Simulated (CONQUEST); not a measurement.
Density-of-states run of Sn

The run: density-of-states run of Sn (slab, 12 atoms in the cell). Method and program: Kohn-Sham DFT of a periodic cell, BP86, PseudoDojo NC PBE, no spin polarisation (CONQUEST 1.3).

The structure derives from an entry of the Crystallography Open Database. It belongs to a series of runs on one base structure; here: the (1 1 1) slab of Sn, cut from the database cell, not relaxed.

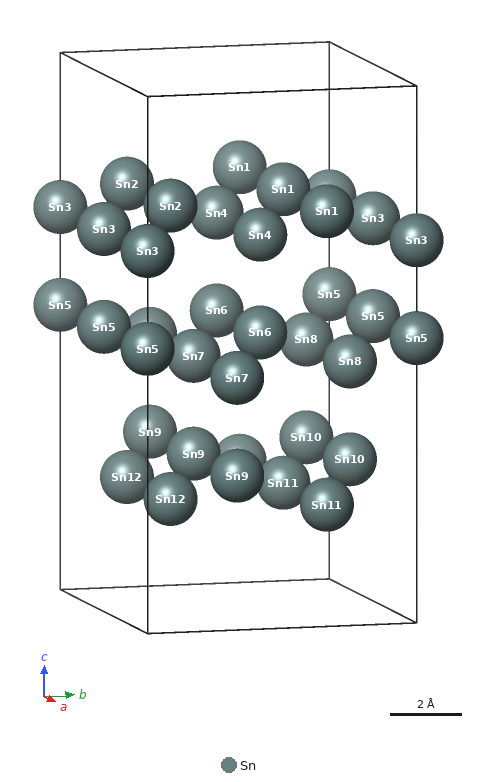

**Figure 1.** The input geometry (spheres-only view of the 2 × 1 repeat of the cell, with the vacuum cut short, seen slightly off an axis; atoms are numbered from 1 in the order of the input). An atom can appear more than once, as a periodic image.

The input:
```
IO.Title Sn
IO.Coordinates coords.dat
IO.FractionalAtomicCoords T
IO.Iprint 2
IO.Iprint_init 1
General.NumberOfSpecies 1
General.PseudopotentialType hamann
General.FunctionalType -106132
General.DifferentFunctional T
AtomMove.TypeOfRun static
AtomMove.FullStress T
Grid.GridCutoff 100
DM.SolutionMethod diagon
Diag.MPMesh T
Diag.GammaCentred T
Diag.MPMeshX 5
Diag.MPMeshY 3
Diag.MPMeshZ 1
Diag.kT 0.00099223
minE.SCTolerance 1e-6
SC.MaxIters 100
IO.AtomChargeOutput T
SC.KerkerPreCondition T
SC.KerkerFactor 0.3
SC.LinearMixingFactor 0.3
IO.writeDOS T
IO.write_proj_DOS T
%block ChemicalSpeciesLabel
1 118.710 Sn
%endblock
```

Launched with:
```bash
Conquest, then PostProcessCQ with the Process lines added to Conquest_input
```

Log:
```
Simulation cell dimensions:     8.6738 a0 x    15.0234 a0 x    44.2807 a0

      Atomic coordinates (a0)
         Atom         X         Y         Z  Species
            1    0.0000   10.0156   30.1077        1
            2    4.3369    2.5039   30.1077        1
            3    0.0000    0.0000   28.3372        1
            4    4.3369    7.5117   28.3372        1
            5    0.0000    0.0000   23.0256        1
            6    4.3369    7.5117   23.0256        1
            7    0.0000    5.0078   21.2551        1
            8    4.3369   12.5195   21.2551        1
            9    0.0000    5.0078   15.9435        1
           10    4.3369   12.5195   15.9435        1
           11    0.0000   10.0156   14.1729        1
           12    4.3369    2.5039   14.1729        1

         Monkhorst-Pack mesh:   5 x   3 x   1 gamma-centred
        This calculation includes non-local pseudopotentials,
         with a maximum core radius of      7.58370955

    Job title: Sn
    Job to be run: static calculation

    Ground state search:
      Support functions represented with PAO basis
      1:1 PAO to SF mapping
      Non-spin-polarised electrons
      Solving for the K matrix using diagonalisation
      Using Fermi-Dirac smearing

    Integration grid size:     40 x   72 x  200

    Integration grid spacing:  0.217 a0 x 0.209 a0 x 0.221 a0

    Number of species:  1
    --------------------------------------------------------
    |   #  mass (au)  Charge (e)  SF Rad (a0)  NSF  Label  |
    --------------------------------------------------------
    |   1    118.710      14.000        7.971   14  Sn     |
    --------------------------------------------------------
          SCF tolerance:                 0.00000100
          SCF iterations:               100

    LibXC version:  6. 2. 2
    Using the GGA functional Becke 88
    Using the GGA functional Perdew 86

           radial cut-off to be used is taken to be max PAO cut-off radius for this species:    7.583710

           greatest ang. mom. for making density from PAOs:  2
    Minimum blocs/proc is     9000. Maximum blocs/proc is     9000
    set_atom_dens: In set_atomic_density, electrons :     168.000000000000
 matrix_size & matrix_size_padH =          168         168

    Screened ion int: energy:    -706.650227117990 Ha

    new_SC_potl: Starting.  Tolerance:  0.10000E-05

    PulayMixSC: Starting Pulay mixing, A_up =  0.300 A_dn =  0.300
    PulayMixSC: Spin non-polarised calculation.
    PulayMixSC: with Kerker preconditioning, q0 =  0.300
          Harris-Foulkes Energy            :      -946.632990096148205 Ha
          GroundState Energy (E-(1/2)TS)   :      -946.633464531011555 Ha
          Free Energy (E-TS)               :      -946.633938965874904 Ha
          DFT Total Energy                 :      -946.567393218194525 Ha
          Total number of electrons        :       168.000000000005656
    PulayMixSC: Pulay iteration     1 residual:              0.76262E-03
          Harris-Foulkes Energy            :      -946.620612552851981 Ha
          GroundState Energy (E-(1/2)TS)   :      -946.621089067245521 Ha
          Free Energy (E-TS)               :      -946.621565581639061 Ha
          DFT Total Energy                 :      -946.573262286559839 Ha
          Total number of electrons        :       168.000086862086363
    PulayMixSC: Pulay iteration     2 residual:              0.62900E-03
          Harris-Foulkes Energy            :      -946.591396737118885 Ha
          GroundState Energy (E-(1/2)TS)   :      -946.591898248026382 Ha
          Free Energy (E-TS)               :      -946.592399758933766 Ha
          DFT Total Energy                 :      -946.586804288839517 Ha
          Total number of electrons        :       168.000392691260544
    PulayMixSC: Pulay iteration     3 residual:              0.21478E-03
          Harris-Foulkes Energy            :      -946.588407540089406 Ha
          GroundState Energy (E-(1/2)TS)   :      -946.588930822267230 Ha
          Free Energy (E-TS)               :      -946.589454104445053 Ha
          DFT Total Energy                 :      -946.587760251459940 Ha
          Total number of electrons        :       168.000255562886139
    PulayMixSC: Pulay iteration     4 residual:              0.70010E-04
          Harris-Foulkes Energy            :      -946.588418668206145 Ha
          GroundState Energy (E-(1/2)TS)   :      -946.588940063943710 Ha
          Free Energy (E-TS)               :      -946.589461459681274 Ha
          DFT Total Energy                 :      -946.587747232051470 Ha
          Total number of electrons        :       168.000256549836223
    PulayMixSC: Pulay iteration     5 residual:              0.65847E-04
          Harris-Foulkes Energy            :      -946.588036417205444 Ha
          GroundState Energy (E-(1/2)TS)   :      -946.588563851599929 Ha
          Free Energy (E-TS)               :      -946.589091285994414 Ha
          DFT Total Energy                 :      -946.587872129302355 Ha
          Total number of electrons        :       168.000299172590900
    PulayMixSC: Pulay iteration     6 residual:              0.32909E-04
          Harris-Foulkes Energy            :      -946.587944079431281 Ha
          GroundState Energy (E-(1/2)TS)   :      -946.588478393223795 Ha
          Free Energy (E-TS)               :      -946.589012707016309 Ha
          DFT Total Energy                 :      -946.587909765683321 Ha
          Total number of electrons        :       168.000263303255565
    PulayMixSC: Pulay iteration     7 residual:              0.11446E-04
          Harris-Foulkes Energy            :      -946.587946508731989 Ha
          GroundState Energy (E-(1/2)TS)   :      -946.588480918594428 Ha
          Free Energy (E-TS)               :      -946.589015328456753 Ha
          DFT Total Energy                 :      -946.587913834875621 Ha
          Total number of electrons        :       168.000264764817928
    PulayMixSC: Pulay iteration     8 residual:              0.85632E-05
          Harris-Foulkes Energy            :      -946.587961194626359 Ha
          GroundState Energy (E-(1/2)TS)   :      -946.588496860379564 Ha
          Free Energy (E-TS)               :      -946.589032526132655 Ha
          DFT Total Energy                 :      -946.587917064799171 Ha
          Total number of electrons        :       168.000291260973796
    PulayMixSC: Pulay iteration     9 residual:              0.36324E-05
          Harris-Foulkes Energy            :      -946.587963260424431 Ha
          GroundState Energy (E-(1/2)TS)   :      -946.588499001853279 Ha
          Free Energy (E-TS)               :      -946.589034743282127 Ha
          DFT Total Energy                 :      -946.587917514365245 Ha
          Total number of electrons        :       168.000290002526498
    PulayMixSC: Pulay iteration    10 residual:              0.31176E-05
          Harris-Foulkes Energy            :      -946.587962852328587 Ha
          GroundState Energy (E-(1/2)TS)   :      -946.588498813807405 Ha
          Free Energy (E-TS)               :      -946.589034775286109 Ha
          DFT Total Energy                 :      -946.587920092350600 Ha
          Total number of electrons        :       168.000277946425598
    PulayMixSC: Pulay iteration    11 residual:              0.14003E-05
          Harris-Foulkes Energy            :      -946.587965130249586 Ha
          GroundState Energy (E-(1/2)TS)   :      -946.588501094720414 Ha
          Free Energy (E-TS)               :      -946.589037059191241 Ha
          DFT Total Energy                 :      -946.587921290294503 Ha
          Total number of electrons        :       168.000281448492956
    PulayMixSC: Pulay iteration    12 residual:              0.10837E-05
          Harris-Foulkes Energy            :      -946.587966651837064 Ha
          GroundState Energy (E-(1/2)TS)   :      -946.588502588246229 Ha
          Free Energy (E-TS)               :      -946.589038524655393 Ha
          DFT Total Energy                 :      -946.587922340329214 Ha
          Total number of electrons        :       168.000281606781044
    PulayMixSC: Pulay iteration    13 residual:              0.99070E-06
    PulayMixSC: Reached SCF tolerance of  0.99070E-06 after     13 iterations
      | Number of electrons      =       168.000282
      |* band energy as 2Tr[K.H] =      -131.615335003223095 Ha
      |  screened ion-ion energy =      -706.650227117989630 Ha
      |  Ha correction           =         6.035160562774021 Ha
      |  XC correction           =      -114.357511338236677 Ha
      | GS Energy as E-(1/2)TS   =      -946.588502588246229 Ha
      | Free Energy as E-TS      =      -946.589038524655393 Ha
      |* Harris-Foulkes energy   =      -946.587966651837064 Ha
      |* DFT total energy        =      -946.587922340329214 Ha
      |  estimated accuracy      =        -0.000044311507850 Ha
    get_E_and_F: Change in energy during last step of electronic optimisation: -0.15216E-05

    BIBLIOGRAPHY: Please consider citing the following references in the conquest.bib file

    CONQUEST:         Bowler2002pt, Miyazaki2004, Nakata2020
    Basis:            Bowler2019
    DM:               Bowler:2006xr
    Pseudopotentials: Hamann2013, Bowler2019
    XC references from LibXC:

    Warnings written to file Conquest_warnings; please check
```

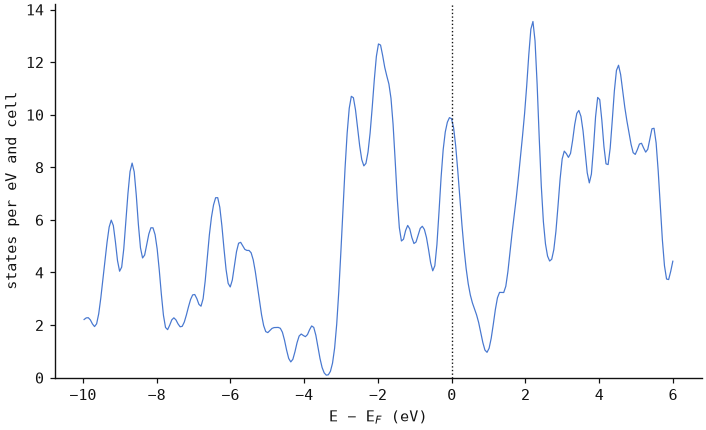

**Figure 2.** Density of states from the levels on the mesh of the run, whose fine structure reflects that mesh, with energies from the Fermi level of the run. At the top of the window the curve may fall because the computed bands end.

Summary:

```csv
quantity,value
outcome,converged
electrons treated,168
free energy,−25757.9999 eV
gap on the k-point mesh,none (metallic)
hardware,"1 thread of INTEL XEON PLATINUM @ 2.30GHz (Emerald Rapids), 24 GiB of memory available, shared host"
wall time,36 s
peak memory,1.2 GiB
```

Notes:

Further notes kept with the run: read_and_write: Functional in input file differs to pseudopotential but proceeding: -106132 101. Points of doubt noted for this run: potential of other functional; small atomic basis.
